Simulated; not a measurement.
# Single-point calculation of LiB32N32 (part 1 of 2)

The run: single-point calculation of LiB32N32 (defect cell, 65 atoms in the cell). Method and program: DFT PBE, scalar-relativistic, plane waves, PAW, spin-polarised.

The structure derives from a Materials Project entry.

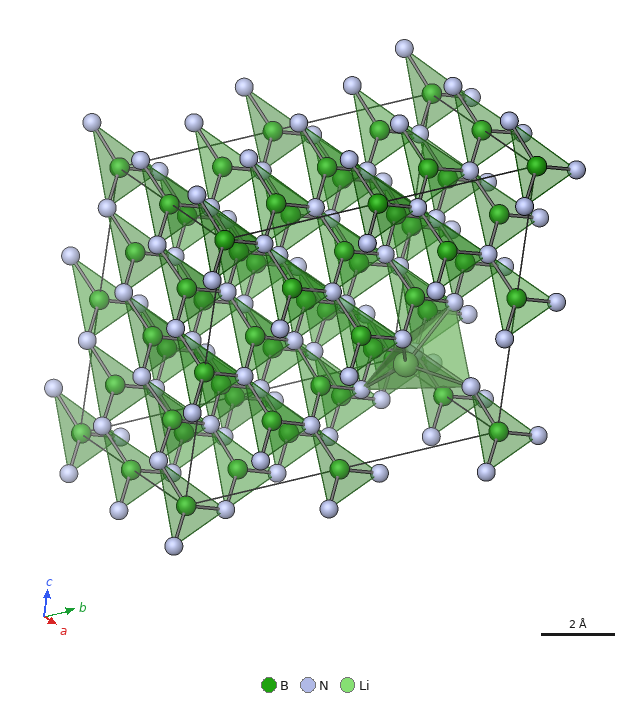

Fig. 1: The structure as given in the input (polyhedral view of the cell of the calculation, seen slightly off an axis; polyhedra are completed across the faces of the cell).

**The input**
```yaml
crystal:
  lattice:
    - [-5.004487, -2.889342, 6.745869]
    - [5.004487, -2.889342, 6.745869]
    - [0.0, 5.778684, 6.745869]
  atoms:
    - { symbol: B, position: [1.0035296375, 0.5010909718, 0.501152395] }
    - { symbol: B, position: [0.2473827407, 0.7485243537, 0.5000558977] }
    - { symbol: B, position: [0.2485176153, 0.499188044, 0.7504856195] }
    - { symbol: B, position: [0.4953644912, 0.4961164269, 0.4983869664] }
    - { symbol: B, position: [0.7565132907, 0.7555567053, 0.5081543761] }
    - { symbol: B, position: [0.9996306969, 1.0004165927, 0.5016448631] }
    - { symbol: B, position: [0.2513316097, 0.2503569397, 0.4991806214] }
    - { symbol: B, position: [0.7523312362, 0.5010656274, 0.7506768972] }
    - { symbol: B, position: [0.9981959106, 0.7486544386, 0.749506828] }
    - { symbol: B, position: [0.251376426, 1.0005906301, 0.7490298326] }
    - { symbol: B, position: [0.9967248871, 0.496481666, 0.9976677184] }
    - { symbol: B, position: [0.2532817366, 0.7516442716, 0.9999539304] }
    - { symbol: B, position: [0.2532306971, 0.5012663808, 0.2502186472] }
    - { symbol: B, position: [0.5019253233, 1.0023924421, 0.5010002186] }
    - { symbol: B, position: [0.7476861336, 0.2480860036, 0.5000011022] }
    - { symbol: B, position: [0.5020266703, 0.7513548986, 0.7506732276] }
    - { symbol: B, position: [0.7477470851, 0.9988520781, 0.7493695613] }
    - { symbol: B, position: [1.0015625986, 0.2504141196, 0.7490414344] }
    - { symbol: B, position: [0.5010012293, 0.5000234881, 0.998648074] }
    - { symbol: B, position: [0.742667686, 0.7434781507, 0.9917659265] }
    - { symbol: B, position: [1.003762322, 1.002777746, 0.999939312] }
    - { symbol: B, position: [0.2485924657, 0.2493621444, 1.000479392] }
    - { symbol: B, position: [0.7426793662, 0.4905921755, 0.244755244] }
    - { symbol: B, position: [1.0109078993, 0.7559487628, 0.2545929297] }
    - { symbol: B, position: [0.2474882238, 0.9989257761, 0.249835886] }
    - { symbol: B, position: [0.4983335815, 0.2492110171, 0.7504077767] }
    - { symbol: B, position: [0.4955438144, 0.9973373294, 0.9974808534] }
    - { symbol: B, position: [0.7524775173, 0.2521758008, 0.9998315982] }
    - { symbol: B, position: [0.4898422632, 0.7434731812, 0.2447362078] }
    - { symbol: B, position: [0.7567066649, 1.0097328314, 0.2543929006] }
    - { symbol: B, position: [0.9982113355, 0.2483260172, 0.2498993037] }
    - { symbol: B, position: [0.5021071153, 0.2521233782, 0.2500782188] }
    - { symbol: "N", position: [0.6708788266, 0.1714978229, 0.1685536838] }
    - { symbol: "N", position: [0.9122822265, 0.4124801103, 0.1638081686] }
    - { symbol: "N", position: [0.9157065987, 0.1664107374, 0.4176665419] }
    - { symbol: "N", position: [0.1654377784, 0.1661982375, 0.1672529173] }
    - { symbol: "N", position: [0.4178495827, 0.416898581, 0.1654062915] }
    - { symbol: "N", position: [0.6583679588, 0.6591201995, 0.1603241229] }
    - { symbol: "N", position: [0.9219203628, 0.9209174087, 0.1701273885] }
    - { symbol: "N", position: [0.4186354633, 0.1676547451, 0.4162826394] }
    - { symbol: "N", position: [0.6614509949, 0.412072997, 0.4139394712] }
    - { symbol: "N", position: [0.9216748854, 0.6712769016, 0.4192503546] }
    - { symbol: "N", position: [0.6650632379, 0.1659906338, 0.6671952712] }
    - { symbol: "N", position: [0.9186739443, 0.4177228646, 0.6663317449] }
    - { symbol: "N", position: [0.91884426, 0.167876823, 0.9165148846] }
    - { symbol: "N", position: [0.1727204531, 0.67017249, 0.1688158808] }
    - { symbol: "N", position: [0.4115799713, 0.9129048291, 0.1636722481] }
    - { symbol: "N", position: [0.1687619706, 0.4177918468, 0.4164079023] }
    - { symbol: "N", position: [0.411373729, 0.6622720568, 0.4139577029] }
    - { symbol: "N", position: [0.6721041953, 0.9205054968, 0.4190848909] }
    - { symbol: "N", position: [0.1675739046, 0.1666052015, 0.6652371661] }
    - { symbol: "N", position: [0.4147387484, 0.4155164276, 0.6668760231] }
    - { symbol: "N", position: [0.6706622371, 0.6696949686, 0.6699244384] }
    - { symbol: "N", position: [0.9157408418, 0.9165002549, 0.6676513163] }
    - { symbol: "N", position: [0.4148683688, 0.1657933302, 0.9168514221] }
    - { symbol: "N", position: [0.6676693365, 0.4168066304, 0.9154564356] }
    - { symbol: "N", position: [0.9122600801, 0.6625348267, 0.9136121282] }
    - { symbol: "N", position: [0.1656399251, 0.9164461668, 0.4176476901] }
    - { symbol: "N", position: [0.1653456454, 0.6659541924, 0.6673120012] }
    - { symbol: "N", position: [0.4186246709, 0.9176357911, 0.6662632489] }
    - { symbol: "N", position: [0.1651295868, 0.4157521451, 0.9169591957] }
    - { symbol: "N", position: [0.417831491, 0.666760507, 0.9155308094] }
    - { symbol: "N", position: [0.661571336, 0.9128585042, 0.9134052369] }
    - { symbol: "N", position: [0.1689183885, 0.9179353278, 0.9165764356] }
    - { symbol: Li, position: [0.7580563269, 0.756807109, 0.255347458] }
magnetization:
  spin_polarized: true
basis:
  ecutwfc: 420
  fft_grid_basis: typed
kpoints:
  mp_grid: { grid: [3, 3, 3] }
hamiltonian:
  xc: pbe
scf:
  occupations: { method: gaussian, width: 0.05 }
  n_extra_bands: 23
output:
  forces: true
  stress: false
  eigenvalues: true
  bader: false
  write_density: false
  volumetric_format: npy
  populations: true
  band_densities:
    - { e_range: [-0.25, 0.25] }
    - { e_range: [-1.2, 0.0] }
    - { e_range: [0.0, 1.2] }
  dos:
    e_range: [-30, 8]
    de: 0.02
    method: { smearing: { sigma: 0.03, scheme: gaussian } }
    projected: { site_lists: { B: [B], Li: [Li], "N": ["N"] } }
checkpoint:
  read: start.run
  write: ck
  compress: false
  write_wavefunctions: false
  write_every: 100000
```

Hardware: 4 threads of Intel Xeon @ 2.70GHz, 189 GiB of memory available, shared host.

Launch command:
```bash
dft run input.yaml --threads 4 --pin off --max-ram 10240MiB --backend cpu --events-out ev --progress --plain --runs-dir out
```

**The program's output**
```
Warning: checkpoint.read: spin seed differs: saved 247595a14d61…, current c398c5e45ed8…; the loaded state replaces the seed-built initial guess (but the starting_ns of a DFT+U solve that opens without the state's occupation matrices), so the run may converge into the producing seed's basin, or, where the symmetry group that follows from this deck's starting moments and starting_ns does not hold the saved magnetisation, lose that magnetisation at its first build. Where atoms have moved since the state was saved, this difference can also decide whether moments are moved with them. A self-consistent run of this deck without the state starts from its starting moments and, under a DFT+U term, its starting_ns
scf.n_extra_bands = 23 over 130 filled bands (N_el = 259.0): the run solves 153 bands
Engine: dft, x86_64-unknown-linux-gnu
Pseudopotentials: kind: paw
Pseudopotential: B, paw, valence charge 3, recommended cutoff 420 eV (normal), B.paw
Pseudopotential: N, paw, valence charge 5, recommended cutoff 420 eV (normal), N.paw
Pseudopotential: Li, paw, valence charge 3, recommended cutoff 420 eV (normal), Li.paw
Functional definition: PBE
  parameter kappa = 0.804
  parameter beta = 0.06672455060314922
  exchange = pbe_x(kappa = kappa, mu = beta*pi^2/3)
  correlation = pbe_c(beta = beta)
Crystal: 65 atoms, lattice volume = 585.258 Å³
Basis set: ecut = 420 eV, 11429 PW (Γ), exchange–correlation on 120×120×120 points (8 copies of the dense FFT grid, shifted against one another)
Bands: 153, of which v1, the nominal top of the filled ones, is band 130 counted from 1 (129 counted from 0)
Symmetry: 1 space group operations
Space group: P1 (ITA 1), of the structure as read, at distance tolerance 8.4e-5 Å
k-points: 14 of 27 (time reversal used)
Non-local potential: B, projectors of the file, l = 0: 2, l = 1: 2, l = 2: 1
Non-local potential: N, projectors of the file, l = 0: 2, l = 1: 2, l = 2: 1
Non-local potential: Li, projectors of the file, l = 0: 3, l = 1: 2, l = 2: 1
PAW form: soft (Blöchl's): semilocal exchange-correlation on the pseudo side does not see the compensation charge
PAW one-centre angular grid: B, 110 points (default); XC on 64 Gauss nodes
PAW one-centre angular grid: N, 110 points (default); XC on 64 Gauss nodes
PAW one-centre angular grid: Li, 110 points (default); XC on 64 Gauss nodes
Initial density: read from a saved state, or passed on in memory by an earlier SCF of this step, an earlier step, the calling program or the single point that the run made first
Stability of the state it starts from, as read at its close in the collinear treatment: not read negative (Ritz values of 1 − χ₀K, real part plus size of imaginary part, from 0.045 to 0.086, by its mixing steps under no symmetry); its run was given moments
Initial wavefunctions: pseudopotential atomic-orbital guess
Functional: x = pbe(κ = 0.804, μ = 0.2195149727645171), c = pbe(β = 0.06672455060314922)
iter 1 solved again at ethr=6.48e-8 eV; its pass at ethr=3.10e-3 eV (dr2=1.68e-4 eV) is discarded
SCF iter   1: F=—  HF=-17559.663334 eV  |F-HF|=—  |Δ(HF+E_count)|=         —  Δρ=3.87e-7 (↑3.87e-7 ↓3.40e-7)  dr2=6.02e-9  dr2_m=2.47e-10  M=0.074 μB ∫|m|=0.085 μB  β_m=0.30  ethr=6.48e-8  ⟨swp⟩=4.0  Hψ=33140  notcnv=0
eigensolver tolerance schedule: the retry pair's looser diagonalisation over-reported the residual by 27846.60 of it (diagonalisation noise at 1.39 of the residual, at the tolerance the schedule requests for it); recorded, not acted on — ethr = c·dr2/N_el stays at c = 1.0e-1
preconditioner: auto → Resta (q_TF=auto, 2.382 Å⁻¹)  ε∞=4.6  [insulator: Δε(μ)=0.119 eV  Ē_g=12.946 eV  σ=0.050 eV  W_gap=0.58  n_scr=142 (ndim 8)  ℏωp=24.6 eV  f_vac=0.008  D(μ)=11.83/eV (n_scr^D=64)  ε∞_Penn≈4.6]
spin=Collinear: Resta preconditioning applied to the charge; magnetization (m = ρ↑ − ρ↓) channel mixes plain (no charge-response kernel on spin).
SCF iter   2: F=—  HF=-17559.663940 eV  |F-HF|=—  |Δ(HF+E_count)|=   6.06e-4  Δρ=2.94e-7 (↑2.76e-7 ↓2.94e-7)  dr2=3.24e-9  dr2_m=2.31e-10  M=0.074 μB ∫|m|=0.085 μB  β_m=0.54  ethr=2.33e-12  ⟨swp⟩=9.3  Hψ=17932  notcnv=0
SCF iter   3: F=-17559.663940 eV  HF=-17559.663940 eV  |F-HF|=2.58e-10  |Δ(HF+E_count)|=  6.95e-10  Δρ=2.51e-7 (↑2.51e-7 ↓2.15e-7)  dr2=8.51e-10  dr2_m=2.03e-10  M=0.074 μB ∫|m|=0.085 μB  ethr=1.25e-12  ⟨swp⟩=1.0  Hψ=11202  notcnv=0
SCF 1 converged in 3 iterations: F = -17559.663940 eV  dr2 = 8.51e-10
  greatest PAW one-centre occupation: 1.000 electrons in one spin orbital (limit 2), on the Li atom at site 64 (counted from 0), in its partial waves of l = 0
NSCF: frozen V_eff on 9 k-points
SCF converged after 3 iterations
Magnetization: 0.0739 μB (129.5369 up, 129.4631 down)
Absolute magnetization: 0.0847 μB (∫|ρ↑−ρ↓|, with the PAW one-centre terms)
Spin contamination: 0.0000 ħ² per cell (⟨S²⟩ above its minimum at these occupations)
Per-site moments (μB) at R_I (Å): [(0.0002307014493398285, 0.5942078567299983), (0.00040480134800270954, 0.594923997671938), (0.00026300227473911213, 0.5956045207418791), (0.00015659362814042434, 0.5941299292532092), (0.0017048887460682884, 0.5909170195505737), (7.743363425604711e-5, 0.5957322337148419), (0.00028936059113169606, 0.5954906263091603), (0.00040766372500109665, 0.5942274757972473), (0.00038254051496910713, 0.595000781059198), (0.000287141856066106, 0.5954952754613267), (0.00012680100203835772, 0.5941543283360544), (0.0004014263141383352, 0.5941756677830801), (0.0003777664965322912, 0.5941774647637879), (0.00020803923420760777, 0.5942335973960154), (0.0004260416551817814, 0.5949028825131699), (0.00039118257328223983, 0.5942459584903353), (0.00041258767264129527, 0.5949308906460858), (0.00028633675237475494, 0.5955093826006115), (0.00010769782538595678, 0.5956229472729824), (0.0014406780720074652, 0.5944711121746248), (0.00025556748367496185, 0.5942281974671594), (0.00026576577263258893, 0.5956326557693092), (0.00121184079099826, 0.5942881089049309), (0.001282623232681463, 0.5908022777028414), (0.00036448653586348235, 0.5949938084105494), (0.00026218947015359354, 0.5956182005552612), (0.00014183315322749797, 0.59413489611726), (0.0004151876885495124, 0.594209171564105), (0.00104085707923667, 0.5942988160375884), (0.0014645912104249486, 0.5908451950779364), (0.0003558117087426676, 0.5950456256521331), (0.0003750971170194265, 0.594228065113576), (-0.0003425254758344539, 0.5908451950779364), (-6.671759988379032e-6, 0.594611870479787), (0.00029009688769497243, 0.5958201889644339), (-0.00014048091130460397, 0.5949938084105494), (-0.00013945478321685943, 0.5941774647637879), (-0.0006706676964981107, 0.6028087104477484), (0.00011539520718057668, 0.6005045077793841), (4.091354262744449e-5, 0.5942335973960154), (-9.18815771226184e-5, 0.5942881089049309), (-1.0859168296268991e-5, 0.6003898352597236), (-0.0001827448901204257, 0.5949028825131699), (8.094899991456244e-5, 0.5943056543999824), (7.604504930306801e-5, 0.5942639752905781), (-0.00031859602606454005, 0.5908022777028414), (-1.7948506335660606e-5, 0.5944626030227982), (3.786371709795694e-5, 0.5942078567299983), (-6.608326850666354e-5, 0.5942988160375884), (-0.0001067989101143394, 0.6003718415221859), (-6.560895802614771e-5, 0.5954906263091603), (-6.128231766761685e-5, 0.5941299292532092), (-0.0003710440376069696, 0.5909170195505737), (0.00033982621648680173, 0.5957322337148419), (-5.8226820597784684e-5, 0.59413489611726), (-0.0001582962905319713, 0.594209171564105), (-4.179971217711369e-5, 0.5946246113566521), (0.00025393246218688247, 0.5959350739989043), (-0.00016415136500259035, 0.594923997671938), (6.588719245305997e-5, 0.5942968344775751), (-5.4903013235539806e-5, 0.5941543283360544), (-0.00015026736851542796, 0.5941756677830801), (-7.895690311521606e-5, 0.5944711121746248), (5.799663322200654e-5, 0.5942281974671594), (0.0009838298297175762, 0.8137065011040004)]
Free energy (F): -17559.663940 eV
Harris-Foulkes:  -17559.663940 eV  (|F-HF|=2.58e-10)
Internal energy: -17559.649157 eV  (E = F + TS)
E sigma→0 (E₀):  -17559.656548 eV
Entropy (-TS):   -0.014782 eV (-0.227 meV/atom)
Fermi energy:    9.091465 eV
--- Per-component energies (eV) ---
  E_band       = -692.206535
  E_kinetic    = 5903.743097
  E_local      = -11356.462782  (includes V_loc(G=0)·N_el)
  E_nonlocal   = 1817.245353
  E_hartree    = 3683.227998
  E_xc         = -2964.682065
  E_vxc        = -3679.140444  (∫ρ·V_xc dr)
  E_paw        = -6639.621484  (= ΣΔE_a)
  E_vpaw       = -744.050729  (= ΣTr[D̂ρ^β])
  E_aug_tail   = 0.003180  (compensation charges beyond the density's cutoff)
  E_ewald      = -8003.102455
  E_smearing   = -0.014782  (= −TS)
  E_closure    = 0.000000  (closes the sum)
  Σ components = -17559.663940   (vs F -17559.663940, Δ=0.00e0)
```

Time and hardware: the run behind this (65 atoms in its input, 3 SCF iterations) took 2.8 min on 4 threads of Intel Xeon at 2.7 GHz. The machine was shared, and the program was a development build.
